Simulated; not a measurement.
# How the magnetic order of LiPtF₆ melts

LiPtF₆, trigonal, space group R3̄ (No. 148), a = 4.920 Å and c = 13.498 Å. Classical Heisenberg spins (512 of them), simulated by Monte Carlo with exchange couplings computed with LDA with a Hubbard term (U − J = 1.5 eV on Pt, a chosen value on which the result depends).

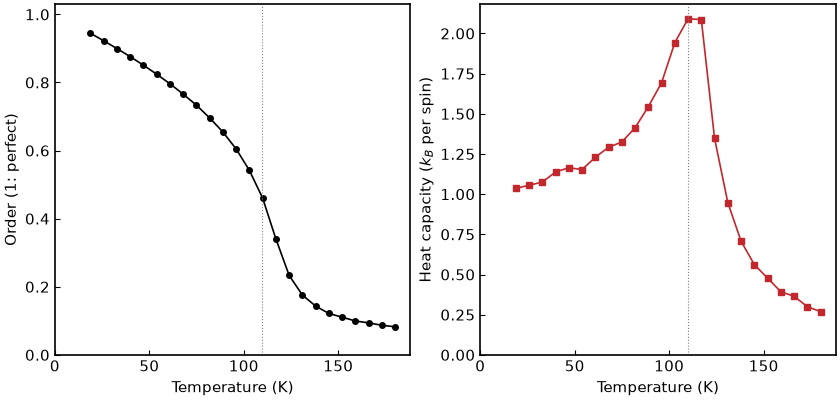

The heat capacity peaks near 110 K, where the ferromagnetic order breaks down; the grid of temperatures makes this uncertain by some 7 K. Mean-field theory with the same couplings puts the transition at 158 K, about 40 % higher, because it leaves out the fluctuations of neighbouring spins. Couplings and temperature belong to the order that was computed; the real material may order differently. Above the peak a little order remains because the simulated piece of crystal is finite, and the scatter of the points is statistical. Towards low temperature the heat capacity tends to one k_B per spin, not to zero: the spins are classical vectors.

The structure is taken as given: this run doesn't tell whether it is the form that the compound takes at room conditions.

Run time: 6.8 min on 4 threads of Arm Neoverse V1, shared host (SCF, exchange couplings and bands, from a saved state, LDA+U, spin-polarised, LiPtF6, 8 atoms, k-mesh 8×8×8, cutoff 420 eV). The earlier runs whose files it reads are not counted.
